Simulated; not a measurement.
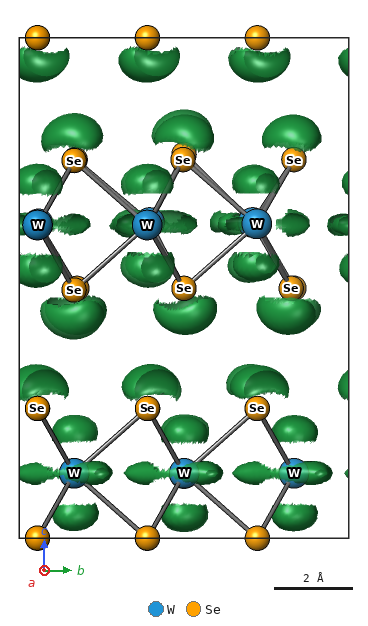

A selenium vacancy in WSe2 (54-site supercell, charge +2 at the neutral defect's positions). Change of density from the neutral defect, for each electron removed, positive where density is lost: green surfaces at +0.002, none at −0.002 1/Å³, in the supercell (defect at the centre) seen along the a axis (the regions close to the nuclei are left out). Cores are masked to 1.0 Å (W) and 0.8 Å (Se).

Host space group P6_3/mmc; k mesh 3×3×1, Gaussian smearing of 0.05 eV; spin-polarised; the charge is compensated by a uniform background, with no correction for the cell's size. The defect started at one place with small seeded moments; other sites and spin states weren't tried.

All numbers below come from an electronic-structure code, DFT PBE, scalar-relativistic, plane waves, PAW.

In a PAW calculation such maps are meaningful between the atoms, not at the nuclei.

### Does the defect hold the charge?

The map is the change of the whole density, so it holds the host's screening as well as the carrier: under 10 % of it stands above the even share that like atoms far from the site hold, and under 10 % lies on the three atoms within 2.5 Å of the site, out of 53.
Shares are sums over atomic cells sized by the Bader volumes.
Neither charge state keeps a moment in this calculation.

Run times: 4 timed runs behind this (inputs of 53 to 54 atoms) needed 21 s to 13 min of wall time each, on 8 threads of AMD EPYC 7R43 (Zen 3). Launch command: `dft run input.yaml --threads 8 --pin off --max-ram 16384MiB --backend cpu --events-out ev --progress --plain --runs-dir out`. The machines were shared, so the times are rough. The program was a development build.
